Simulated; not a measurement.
# Al3GaN4: convergence and cost, part 2 of 2

The task, for Al3GaN4: see how the mixing step moves the results.

DFT PBE, scalar-relativistic, plane waves, PAW. The steps go on from the part before.

**5. Mixing step set to 0.1**

File input.yaml:

```yaml
crystal:
  lattice:
    - [5.0376935905, 0.0, 0.0]
    - [0.0, 3.12543778, 0.0]
    - [-0.0033559659, 0.0, 5.4111720837]
  atoms:
    - { symbol: Al, position: [0.50009873, 0.5, 0.16728039] }
    - { symbol: Al, position: [0.00076357, 0.5, 0.83496431] }
    - { symbol: Al, position: [0.00088655, 0.0, 0.3315828] }
    - { symbol: Ga, position: [0.49971489, 0.0, 0.66616374] }
    - { symbol: "N", position: [0.11013543, 0.0, 0.66629554] }
    - { symbol: "N", position: [0.12258652, 0.5, 0.16717386] }
    - { symbol: "N", position: [0.62590355, 0.5, 0.84127752] }
    - { symbol: "N", position: [0.62350976, 0.0, 0.32526284] }
basis:
  ecutwfc: 420
kpoints:
  mp_grid: { grid: [6, 8, 4] }
hamiltonian:
  xc: pbe
scf:
  occupations: { method: gaussian, width: 0.02 }
  mixing: { beta: 0.1 }
  max_iter: 120
  lower_state_search: "off"
  initial_density: { chi_scale: 0, normalization: atom }
output:
  forces: true
  stress: true
  eigenvalues: true
```

On the command line:

```sh
$ dft run input.yaml --threads 2 --pin off --max-ram 5120MiB --backend cpu --events-out ev --progress --plain --runs-dir out
```

Output:

```text
Warning: RAYON_NUM_THREADS=2 ignored (pool sized by the plan → 2); use --threads N
Engine: dft, x86_64-unknown-linux-gnu
Pseudopotentials: kind: paw
Pseudopotential: Al, paw, valence charge 3, recommended cutoff 420 eV (normal), Al.paw
Pseudopotential: Ga, paw, valence charge 13, recommended cutoff 420 eV (normal), Ga.paw
Pseudopotential: N, paw, valence charge 5, recommended cutoff 420 eV (normal), N.paw
Functional definition: PBE
  parameter kappa = 0.804
  parameter beta = 0.06672455060314922
  exchange = pbe_x(kappa = kappa, mu = beta*pi^2/3)
  correlation = pbe_c(beta = beta)
Crystal: 8 atoms, lattice volume = 85.199 Å³
Basis set: ecut = 420 eV, 1681 PW (Γ), exchange–correlation on 72×48×80 points (8 copies of the dense FFT grid, shifted against one another)
Bands: 29, of which v1, the nominal top of the filled ones, is band 21 counted from 1 (20 counted from 0)
Symmetry: 2 space group operations
Space group: Pm (ITA 6), of the structure as read, at distance tolerance 4.4e-5 Å
k-points: 70 of 192 (time reversal used)
Non-local potential: Al, projectors of the file, l = 0: 2, l = 1: 2, l = 2: 1
Non-local potential: Ga, projectors of the file, l = 0: 2, l = 1: 2, l = 2: 3, l = 3: 1
Non-local potential: N, projectors of the file, l = 0: 2, l = 1: 2, l = 2: 1
PAW form: soft (Blöchl's): semilocal exchange-correlation on the pseudo side does not see the compensation charge
PAW one-centre angular grid: Al, 110 points (default); XC on 64 Gauss nodes
PAW one-centre angular grid: Ga, 590 points (default); XC on 64 Gauss nodes
PAW one-centre angular grid: N, 110 points (default); XC on 64 Gauss nodes
Initial density: superposition of atomic densities (neutral atoms: chi_scale 0, normalization atom)
Initial wavefunctions: pseudopotential atomic-orbital guess
Functional: x = pbe(κ = 0.804, μ = 0.2195149727645171), c = pbe(β = 0.06672455060314922)
SCF iter   1: F=—  HF=-6949.813169 eV  |F-HF|=—  |Δ(HF+E_count)|=         —  Δρ=1.74e-1  dr2=3.09e1  ethr=3.10e-3  ⟨swp⟩=6.4  Hψ=9508  notcnv=0
preconditioner: auto → Resta (q_TF=auto, 2.425 Å⁻¹)  ε∞=4.0  [insulator: Δε(μ)=4.883 eV  Ē_g=15.177 eV  σ=0.020 eV  W_gap=1.00  n_scr=20 (ndim 8)  ℏωp=26.1 eV  f_vac=0.000  D(μ)=0.00/eV (n_scr^D=0)  ε∞_Penn≈4.0]
SCF iter   2: F=—  HF=-6946.805787 eV  |F-HF|=—  |Δ(HF+E_count)|=    3.01e0  Δρ=1.42e-1  dr2=2.10e1  ethr=3.10e-3  ⟨swp⟩=2.6  Hψ=3956  notcnv=0  defer=236
SCF iter   3: F=—  HF=-6940.678944 eV  |F-HF|=—  |Δ(HF+E_count)|=    6.13e0  Δρ=3.66e-2  dr2=5.98e-1  ethr=3.10e-3  ⟨swp⟩=3.5  Hψ=4811  notcnv=0  defer=166
automatic band count: iteration 3 solves 28 bands in place of 29: the levels show a gap, and the empty bands left out lie too high to hold charge; the band table lists the bands solved (type scf.n_extra_bands for more)
SCF iter   4: F=—  HF=-6940.602109 eV  |F-HF|=—  |Δ(HF+E_count)|=   7.68e-2  Δρ=1.38e-2  dr2=1.08e-1  ethr=1.42e-3  ⟨swp⟩=2.0  Hψ=2732  notcnv=0  defer=119
automatic band count: iteration 4 solves 27 bands in place of 28: the levels show a gap, and the empty bands left out lie too high to hold charge; the band table lists the bands solved (type scf.n_extra_bands for more)
SCF iter   5: F=—  HF=-6940.605553 eV  |F-HF|=—  |Δ(HF+E_count)|=   3.44e-3  Δρ=1.47e-3  dr2=1.71e-3  ethr=2.56e-4  ⟨swp⟩=2.7  Hψ=2934  notcnv=0  defer=52
automatic band count: iteration 5 solves 26 bands in place of 27: the levels show a gap, and the empty bands left out lie too high to hold charge; the band table lists the bands solved (type scf.n_extra_bands for more)
SCF iter   6: F=—  HF=-6940.606839 eV  |F-HF|=—  |Δ(HF+E_count)|=   1.29e-3  Δρ=8.82e-4  dr2=5.46e-4  ethr=4.06e-6  ⟨swp⟩=2.0  Hψ=3536  notcnv=0  defer=52
SCF iter   7: F=—  HF=-6940.606754 eV  |F-HF|=—  |Δ(HF+E_count)|=   8.48e-5  Δρ=1.95e-4  dr2=3.43e-5  ethr=1.30e-6  ⟨swp⟩=2.0  Hψ=3212  notcnv=0  defer=52
SCF iter   8: F=—  HF=-6940.606403 eV  |F-HF|=—  |Δ(HF+E_count)|=   3.52e-4  Δρ=8.29e-5  dr2=5.05e-6  ethr=8.16e-8  ⟨swp⟩=2.0  Hψ=3243  notcnv=0  defer=52
SCF iter   9: F=—  HF=-6940.606401 eV  |F-HF|=—  |Δ(HF+E_count)|=   1.30e-6  Δρ=2.54e-5  dr2=4.03e-7  ethr=1.20e-8  ⟨swp⟩=2.0  Hψ=3223  notcnv=0  defer=52
SCF iter  10: F=-6940.606401 eV  HF=-6940.606401 eV  |F-HF|=1.76e-8  |Δ(HF+E_count)|=   5.87e-8  Δρ=5.93e-6  dr2=1.87e-8  ethr=2.38e-10  ⟨swp⟩=9.5  Hψ=8649  notcnv=0
SCF 1 converged in 10 iterations: F = -6940.606401 eV  dr2 = 1.87e-8
SCF converged after 10 iterations
Free energy (F): -6940.606401 eV
Harris-Foulkes:  -6940.606401 eV  (|F-HF|=1.76e-8)
Internal energy: -6940.606401 eV  (E = F + TS)
E sigma→0 (E₀):  -6940.606401 eV
Fermi energy:    9.609132 eV
--- Per-component energies (eV) ---
  E_band       = 28.907851
  E_kinetic    = 726.291400
  E_local      = -3161.620229  (includes V_loc(G=0)·N_el)
  E_nonlocal   = 640.932675
  E_hartree    = 1394.585412
  E_xc         = -434.599959
  E_vxc        = -458.427486  (∫ρ·V_xc dr)
  E_paw        = -3906.041387  (= ΣΔE_a)
  E_vpaw       = -507.438291  (= ΣTr[D̂ρ^β])
  E_aug_tail   = 0.000310  (compensation charges beyond the density's cutoff)
  E_ewald      = -2200.154624
  E_smearing   = -0.000000  (= −TS)
  E_closure    = -0.000000  (closes the sum)
  Σ components = -6940.606401   (vs F -6940.606401, Δ=0.00e0)
--- Forces (eV/Å), atoms counted from 1 ---
  atom   1  Al    -0.00191512     0.00000000     0.01099989
  atom   2  Al     0.02331739     0.00000000     0.01794699
  atom   3  Al     0.01854253     0.00000000    -0.01851324
  atom   4  Ga    -0.02186839     0.00000000    -0.00510710
  atom   5  N     -0.00886789     0.00000000    -0.00543182
  atom   6  N      0.00566969     0.00000000     0.00447113
  atom   7  N     -0.01353762    -0.00000000    -0.00637467
  atom   8  N     -0.00129108    -0.00000000     0.00201930
  max |Σ_I F_I| component: 4.95e-5 eV/Å
--- Stress (GPa, compression-positive) ---
        5.016679       0.000000      -0.015059
        0.000000       5.015025       0.000000
       -0.015085       0.000000       5.000142
  P = ⅓ Tr σ = 5.0106 GPa (50.106 kbar)
--- Band table (eV; the first three rows and the last of 70) ---
  k-point 0: bands = ["-7.5405", "-6.1934", "-6.1476", "-5.2223", "-5.0701", "-4.9834", "-4.9027", "-4.2583", "-3.9349", "1.5385", "2.1913", "3.4621", "4.3020", "5.6166", "5.9507", "6.9029", "6.9441", "7.0928", "7.7328", "7.8176", "7.8211", "11.3972", "13.4006", "13.8317", "13.9100", "15.5286"]
  k-point 1: bands = ["-7.3592", "-6.3823", "-6.0787", "-5.4066", "-5.0703", "-4.9853", "-4.9028", "-4.3228", "-3.8977", "1.7922", "2.7249", "3.5315", "4.0376", "5.7723", "6.0535", "6.5757", "6.6855", "6.8607", "7.1560", "7.7182", "7.7479", "12.2639", "13.7400", "14.1911", "14.5749", "15.5140"]
  k-point 2: bands = ["-6.9634", "-6.7843", "-6.0421", "-5.5502", "-5.0706", "-4.9895", "-4.9028", "-4.3101", "-3.9427", "2.3517", "2.6385", "4.0829", "4.4069", "5.1249", "5.5512", "6.1214", "6.2669", "7.2590", "7.2729", "7.4210", "7.6300", "13.3916", "13.6961", "14.8848", "15.3046", "15.7277"]
  k-point 69: bands = ["-6.3433", "-5.8797", "-5.6895", "-5.1216", "-4.9973", "-4.9358", "-4.4476", "-4.2871", "-3.7480", "1.4337", "2.1430", "2.1945", "2.3416", "6.2058", "6.2090", "6.2227", "6.2578", "6.3127", "6.3986", "6.4284", "6.6619", "12.6169", "13.0360", "13.0746", "13.1244", "15.6727"]
```

It took 10 s on 2 threads of Intel Xeon at 2.70GHz, shared host; peak memory 0.42 GiB.

Result: -867.5758 eV/atom at zero smearing, pressure 5.01 GPa, largest force 0.029 eV/Å and a gap of 3.58 eV on the mesh.

**6. Mixing step set to 0.2**

input.yaml: that of step 5 with these lines changed.

```diff
@@ -22,3 +22,3 @@
   occupations: { method: gaussian, width: 0.02 }
-  mixing: { beta: 0.1 }
+  mixing: { beta: 0.2 }
   max_iter: 120
```

On the command line:

```sh
$ dft run input.yaml --threads 2 --pin off --max-ram 5120MiB --backend cpu --events-out ev --progress --plain --runs-dir out
```

Output:

```text
Warning: RAYON_NUM_THREADS=2 ignored (pool sized by the plan → 2); use --threads N
[... 10 set-up lines as earlier in the session ...]
Crystal: 8 atoms, lattice volume = 85.199 Å³
Basis set: ecut = 420 eV, 1681 PW (Γ), exchange–correlation on 72×48×80 points (8 copies of the dense FFT grid, shifted against one another)
Bands: 29, of which v1, the nominal top of the filled ones, is band 21 counted from 1 (20 counted from 0)
[... 2 set-up lines as earlier in the session ...]
k-points: 70 of 192 (time reversal used)
[... 10 set-up lines as earlier in the session ...]
SCF iter   1: F=—  HF=-6949.813169 eV  |F-HF|=—  |Δ(HF+E_count)|=         —  Δρ=1.74e-1  dr2=3.09e1  ethr=3.10e-3  ⟨swp⟩=6.4  Hψ=9508  notcnv=0
preconditioner: auto → Resta (q_TF=auto, 2.425 Å⁻¹)  ε∞=4.0  [insulator: Δε(μ)=4.883 eV  Ē_g=15.177 eV  σ=0.020 eV  W_gap=1.00  n_scr=20 (ndim 8)  ℏωp=26.1 eV  f_vac=0.000  D(μ)=0.00/eV (n_scr^D=0)  ε∞_Penn≈4.0]
SCF iter   2: F=—  HF=-6944.397019 eV  |F-HF|=—  |Δ(HF+E_count)|=    5.42e0  Δρ=1.11e-1  dr2=1.31e1  ethr=3.10e-3  ⟨swp⟩=2.1  Hψ=4401  notcnv=0  defer=231
SCF iter   3: F=—  HF=-6940.667173 eV  |F-HF|=—  |Δ(HF+E_count)|=    3.73e0  Δρ=3.42e-2  dr2=5.41e-1  ethr=3.10e-3  ⟨swp⟩=3.1  Hψ=4555  notcnv=0  defer=164
automatic band count: iteration 3 solves 28 bands in place of 29: the levels show a gap, and the empty bands left out lie too high to hold charge; the band table lists the bands solved (type scf.n_extra_bands for more)
SCF iter   4: F=—  HF=-6940.606900 eV  |F-HF|=—  |Δ(HF+E_count)|=   6.03e-2  Δρ=7.82e-3  dr2=3.49e-2  ethr=1.29e-3  ⟨swp⟩=2.0  Hψ=2456  notcnv=0  defer=99
automatic band count: iteration 4 solves 27 bands in place of 28: the levels show a gap, and the empty bands left out lie too high to hold charge; the band table lists the bands solved (type scf.n_extra_bands for more)
SCF iter   5: F=—  HF=-6940.605137 eV  |F-HF|=—  |Δ(HF+E_count)|=   1.76e-3  Δρ=1.95e-3  dr2=2.98e-3  ethr=8.31e-5  ⟨swp⟩=2.0  Hψ=3550  notcnv=0  defer=99
SCF iter   6: F=—  HF=-6940.606180 eV  |F-HF|=—  |Δ(HF+E_count)|=   1.04e-3  Δρ=9.44e-4  dr2=6.62e-4  ethr=7.10e-6  ⟨swp⟩=2.0  Hψ=3544  notcnv=0  defer=99
SCF iter   7: F=—  HF=-6940.606746 eV  |F-HF|=—  |Δ(HF+E_count)|=   5.66e-4  Δρ=2.06e-4  dr2=3.58e-5  ethr=1.58e-6  ⟨swp⟩=2.0  Hψ=3407  notcnv=0  defer=99
SCF iter   8: F=—  HF=-6940.606405 eV  |F-HF|=—  |Δ(HF+E_count)|=   3.41e-4  Δρ=1.52e-4  dr2=1.97e-5  ethr=8.52e-8  ⟨swp⟩=2.0  Hψ=3226  notcnv=0  defer=99
SCF iter   9: F=—  HF=-6940.606401 eV  |F-HF|=—  |Δ(HF+E_count)|=   3.98e-6  Δρ=2.09e-5  dr2=2.43e-7  ethr=4.68e-8  ⟨swp⟩=2.1  Hψ=2746  notcnv=0  defer=99
SCF iter  10: F=-6940.606401 eV  HF=-6940.606401 eV  |F-HF|=2.04e-8  |Δ(HF+E_count)|=   1.17e-7  Δρ=6.94e-6  dr2=3.74e-8  ethr=2.38e-10  ⟨swp⟩=10.0  Hψ=9241  notcnv=0
SCF 1 converged in 10 iterations: F = -6940.606401 eV  dr2 = 3.74e-8
SCF converged after 10 iterations
Free energy (F): -6940.606401 eV
Harris-Foulkes:  -6940.606401 eV  (|F-HF|=2.04e-8)
Internal energy: -6940.606401 eV  (E = F + TS)
E sigma→0 (E₀):  -6940.606401 eV
Fermi energy:    9.609173 eV
--- Per-component energies (eV) ---
  E_band       = 28.908212
  E_kinetic    = 726.291216
  E_local      = -3161.618822  (includes V_loc(G=0)·N_el)
  E_nonlocal   = 640.933030
  E_hartree    = 1394.584350
  E_xc         = -434.599940
  E_vxc        = -458.427467  (∫ρ·V_xc dr)
  E_paw        = -3906.041921  (= ΣΔE_a)
  E_vpaw       = -507.438581  (= ΣTr[D̂ρ^β])
  E_aug_tail   = 0.000310  (compensation charges beyond the density's cutoff)
  E_ewald      = -2200.154624
  E_smearing   = -0.000000  (= −TS)
  E_closure    = -0.000000  (closes the sum)
  Σ components = -6940.606401   (vs F -6940.606401, Δ=0.00e0)
--- Forces (eV/Å), atoms counted from 1 ---
  atom   1  Al    -0.00192568     0.00000000     0.01107213
  atom   2  Al     0.02338503     0.00000000     0.01792445
  atom   3  Al     0.01850873     0.00000000    -0.01849546
  atom   4  Ga    -0.02188620     0.00000000    -0.00512152
  atom   5  N     -0.00888140     0.00000000    -0.00544503
  atom   6  N      0.00567440     0.00000000     0.00448662
  atom   7  N     -0.01352193    -0.00000000    -0.00634943
  atom   8  N     -0.00128678    -0.00000000     0.00199382
  max |Σ_I F_I| component: 6.62e-5 eV/Å
--- Stress (GPa, compression-positive) ---
        5.016783       0.000000      -0.015097
        0.000000       5.014970       0.000000
       -0.015123       0.000000       5.000210
  P = ⅓ Tr σ = 5.0107 GPa (50.107 kbar)
--- Band table (eV; the first three rows and the last of 70) ---
  k-point 0: bands = ["-7.5405", "-6.1933", "-6.1476", "-5.2223", "-5.0701", "-4.9834", "-4.9027", "-4.2583", "-3.9348", "1.5385", "2.1913", "3.4621", "4.3020", "5.6166", "5.9507", "6.9029", "6.9441", "7.0928", "7.7329", "7.8176", "7.8211", "11.3972", "13.4006", "13.8317", "13.9100", "15.5286", "17.8019"]
  k-point 1: bands = ["-7.3591", "-6.3823", "-6.0787", "-5.4066", "-5.0703", "-4.9853", "-4.9028", "-4.3229", "-3.8977", "1.7922", "2.7249", "3.5316", "4.0376", "5.7723", "6.0535", "6.5757", "6.6855", "6.8607", "7.1560", "7.7182", "7.7479", "12.2639", "13.7400", "14.1911", "14.5749", "15.5140", "17.3212"]
  k-point 2: bands = ["-6.9634", "-6.7844", "-6.0421", "-5.5502", "-5.0706", "-4.9895", "-4.9029", "-4.3101", "-3.9427", "2.3517", "2.6385", "4.0829", "4.4070", "5.1249", "5.5512", "6.1214", "6.2670", "7.2590", "7.2729", "7.4210", "7.6300", "13.3916", "13.6962", "14.8848", "15.3046", "15.7277", "16.0694"]
  k-point 69: bands = ["-6.3432", "-5.8797", "-5.6895", "-5.1216", "-4.9973", "-4.9358", "-4.4476", "-4.2871", "-3.7480", "1.4338", "2.1430", "2.1945", "2.3416", "6.2058", "6.2090", "6.2227", "6.2578", "6.3127", "6.3987", "6.4284", "6.6619", "12.6169", "13.0360", "13.0746", "13.1244", "15.6727", "16.8624"]
```

Wall time 9.6 s (2 threads of Intel Xeon at 2.70GHz, shared host); peak memory 0.42 GiB.

Read-out: -867.5758 eV/atom at zero smearing, pressure 5.01 GPa, largest force 0.029 eV/Å and a gap of 3.58 eV on the mesh.

**7. Mixing step: 0.4**

input.yaml: that of step 6 with these lines changed.

```diff
@@ -22,3 +22,3 @@
   occupations: { method: gaussian, width: 0.02 }
-  mixing: { beta: 0.2 }
+  mixing: { beta: 0.4 }
   max_iter: 120
```

On the command line:

```sh
$ dft run input.yaml --threads 2 --pin off --max-ram 5120MiB --backend cpu --events-out ev --progress --plain --runs-dir out
```

Output:

```text
Warning: RAYON_NUM_THREADS=2 ignored (pool sized by the plan → 2); use --threads N
[... 10 set-up lines as earlier in the session ...]
Crystal: 8 atoms, lattice volume = 85.199 Å³
Basis set: ecut = 420 eV, 1681 PW (Γ), exchange–correlation on 72×48×80 points (8 copies of the dense FFT grid, shifted against one another)
Bands: 29, of which v1, the nominal top of the filled ones, is band 21 counted from 1 (20 counted from 0)
[... 2 set-up lines as earlier in the session ...]
k-points: 70 of 192 (time reversal used)
[... 10 set-up lines as earlier in the session ...]
SCF iter   1: F=—  HF=-6949.813169 eV  |F-HF|=—  |Δ(HF+E_count)|=         —  Δρ=1.74e-1  dr2=3.09e1  ethr=3.10e-3  ⟨swp⟩=6.4  Hψ=9508  notcnv=0
preconditioner: auto → Resta (q_TF=auto, 2.425 Å⁻¹)  ε∞=4.0  [insulator: Δε(μ)=4.883 eV  Ē_g=15.177 eV  σ=0.020 eV  W_gap=1.00  n_scr=20 (ndim 8)  ℏωp=26.1 eV  f_vac=0.000  D(μ)=0.00/eV (n_scr^D=0)  ε∞_Penn≈4.0]
SCF iter   2: F=—  HF=-6941.436185 eV  |F-HF|=—  |Δ(HF+E_count)|=    8.38e0  Δρ=5.93e-2  dr2=3.25e0  ethr=3.10e-3  ⟨swp⟩=3.0  Hψ=4717  notcnv=0  defer=231
SCF iter   3: F=—  HF=-6940.646042 eV  |F-HF|=—  |Δ(HF+E_count)|=   7.90e-1  Δρ=2.98e-2  dr2=4.51e-1  ethr=3.10e-3  ⟨swp⟩=2.5  Hψ=3927  notcnv=0  defer=167
automatic band count: iteration 3 solves 28 bands in place of 29: the levels show a gap, and the empty bands left out lie too high to hold charge; the band table lists the bands solved (type scf.n_extra_bands for more)
SCF iter   4: F=—  HF=-6940.619427 eV  |F-HF|=—  |Δ(HF+E_count)|=   2.66e-2  Δρ=6.27e-3  dr2=2.40e-2  ethr=1.07e-3  ⟨swp⟩=2.3  Hψ=3889  notcnv=0  defer=115
automatic band count: iteration 4 solves 27 bands in place of 28: the levels show a gap, and the empty bands left out lie too high to hold charge; the band table lists the bands solved (type scf.n_extra_bands for more)
SCF iter   5: F=—  HF=-6940.604457 eV  |F-HF|=—  |Δ(HF+E_count)|=   1.50e-2  Δρ=1.84e-3  dr2=2.30e-3  ethr=5.72e-5  ⟨swp⟩=2.1  Hψ=3544  notcnv=0  defer=115
SCF iter   6: F=—  HF=-6940.606660 eV  |F-HF|=—  |Δ(HF+E_count)|=   2.20e-3  Δρ=5.55e-4  dr2=1.63e-4  ethr=5.49e-6  ⟨swp⟩=2.0  Hψ=3504  notcnv=0  defer=115
SCF iter   7: F=—  HF=-6940.606774 eV  |F-HF|=—  |Δ(HF+E_count)|=   1.14e-4  Δρ=2.16e-4  dr2=3.99e-5  ethr=3.89e-7  ⟨swp⟩=2.2  Hψ=3189  notcnv=0  defer=115
SCF iter   8: F=—  HF=-6940.606402 eV  |F-HF|=—  |Δ(HF+E_count)|=   3.72e-4  Δρ=1.07e-4  dr2=9.48e-6  ethr=9.51e-8  ⟨swp⟩=2.1  Hψ=3206  notcnv=0  defer=115
SCF iter   9: F=—  HF=-6940.606401 eV  |F-HF|=—  |Δ(HF+E_count)|=   9.63e-7  Δρ=3.38e-5  dr2=9.88e-7  ethr=2.26e-8  ⟨swp⟩=2.3  Hψ=2596  notcnv=0  defer=115
SCF iter  10: F=-6940.606401 eV  HF=-6940.606401 eV  |F-HF|=7.10e-8  |Δ(HF+E_count)|=   4.72e-8  Δρ=1.06e-5  dr2=9.69e-8  ethr=2.38e-10  ⟨swp⟩=9.7  Hψ=9709  notcnv=0
SCF 1 converged in 10 iterations: F = -6940.606401 eV  dr2 = 9.69e-8
SCF converged after 10 iterations
Free energy (F): -6940.606401 eV
Harris-Foulkes:  -6940.606401 eV  (|F-HF|=7.10e-8)
Internal energy: -6940.606401 eV  (E = F + TS)
E sigma→0 (E₀):  -6940.606401 eV
Fermi energy:    9.609111 eV
--- Per-component energies (eV) ---
  E_band       = 28.906490
  E_kinetic    = 726.291464
  E_local      = -3161.620569  (includes V_loc(G=0)·N_el)
  E_nonlocal   = 640.933575
  E_hartree    = 1394.585635
  E_xc         = -434.599883
  E_vxc        = -458.427393  (∫ρ·V_xc dr)
  E_paw        = -3906.042308  (= ΣΔE_a)
  E_vpaw       = -507.441309  (= ΣTr[D̂ρ^β])
  E_aug_tail   = 0.000310  (compensation charges beyond the density's cutoff)
  E_ewald      = -2200.154624
  E_smearing   = -0.000000  (= −TS)
  E_closure    = -0.000000  (closes the sum)
  Σ components = -6940.606401   (vs F -6940.606401, Δ=0.00e0)
--- Forces (eV/Å), atoms counted from 1 ---
  atom   1  Al    -0.00179394     0.00000000     0.01109012
  atom   2  Al     0.02336224     0.00000000     0.01781217
  atom   3  Al     0.01843044     0.00000000    -0.01838412
  atom   4  Ga    -0.02190285     0.00000000    -0.00513964
  atom   5  N     -0.00889405     0.00000000    -0.00546529
  atom   6  N      0.00564596     0.00000000     0.00450557
  atom   7  N     -0.01351052    -0.00000000    -0.00638303
  atom   8  N     -0.00126742    -0.00000000     0.00203314
  max |Σ_I F_I| component: 6.99e-5 eV/Å
--- Stress (GPa, compression-positive) ---
        5.016722       0.000000      -0.015103
        0.000000       5.014871       0.000000
       -0.015129       0.000000       5.000126
  P = ⅓ Tr σ = 5.0106 GPa (50.106 kbar)
--- Band table (eV; the first three rows and the last of 70) ---
  k-point 0: bands = ["-7.5405", "-6.1934", "-6.1477", "-5.2222", "-5.0702", "-4.9835", "-4.9028", "-4.2584", "-3.9349", "1.5385", "2.1913", "3.4621", "4.3019", "5.6166", "5.9507", "6.9028", "6.9441", "7.0929", "7.7328", "7.8176", "7.8211", "11.3972", "13.4006", "13.8317", "13.9100", "15.5286", "17.8019"]
  k-point 1: bands = ["-7.3592", "-6.3823", "-6.0788", "-5.4065", "-5.0704", "-4.9854", "-4.9029", "-4.3229", "-3.8977", "1.7922", "2.7249", "3.5315", "4.0376", "5.7723", "6.0535", "6.5757", "6.6854", "6.8607", "7.1561", "7.7182", "7.7478", "12.2639", "13.7400", "14.1911", "14.5749", "15.5140", "17.3211"]
  k-point 2: bands = ["-6.9634", "-6.7844", "-6.0422", "-5.5501", "-5.0707", "-4.9896", "-4.9030", "-4.3101", "-3.9428", "2.3516", "2.6385", "4.0828", "4.4070", "5.1249", "5.5511", "6.1214", "6.2670", "7.2590", "7.2729", "7.4209", "7.6300", "13.3916", "13.6961", "14.8848", "15.3046", "15.7277", "16.0694"]
  k-point 69: bands = ["-6.3433", "-5.8798", "-5.6896", "-5.1215", "-4.9974", "-4.9359", "-4.4477", "-4.2872", "-3.7481", "1.4337", "2.1429", "2.1946", "2.3416", "6.2057", "6.2090", "6.2227", "6.2578", "6.3128", "6.3987", "6.4284", "6.6618", "12.6169", "13.0360", "13.0746", "13.1243", "15.6727", "16.8624"]
```

Run time: 9.5 s. Hardware: 2 threads of Intel Xeon at 2.70GHz, shared host; peak memory 0.42 GiB.

This run gives -867.5758 eV/atom at zero smearing, pressure 5.01 GPa, largest force 0.029 eV/Å and a gap of 3.58 eV on the mesh.

**8. What the mixing step changes**

Each run starts from the atoms' densities, without the program's better default start.

```csv
mixing step,converged,SCF cycles,energy above the lowest (meV/atom),CPU time
0.02,yes,10,0.00,20 s
0.05,yes,10,0.00,19 s
0.1,yes,10,0.00,20 s
0.2,yes,10,0.00,19 s
0.4,yes,10,0.00,18 s
```

The times were taken beside other jobs on the same host; read them as orders of magnitude.

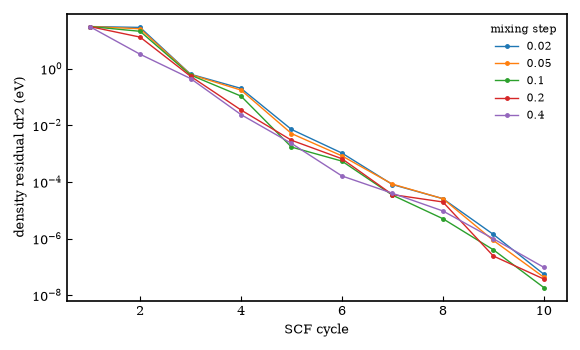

Density residual by cycle (the first 60 at most).

**9. What came out**

This closing draws on all 2 parts.

| quantity | value |
| --- | --- |
| fewest cycles, mixing step | 10 with 0.02, 0.05, 0.1, 0.2 and 0.4 |

The mixing step leaves the count of cycles at 10. All converged runs end on the same energy: here the setting changes the path, not the answer. The default mixer learns its step from the history of residuals, so the typed step mostly sets the first cycles.
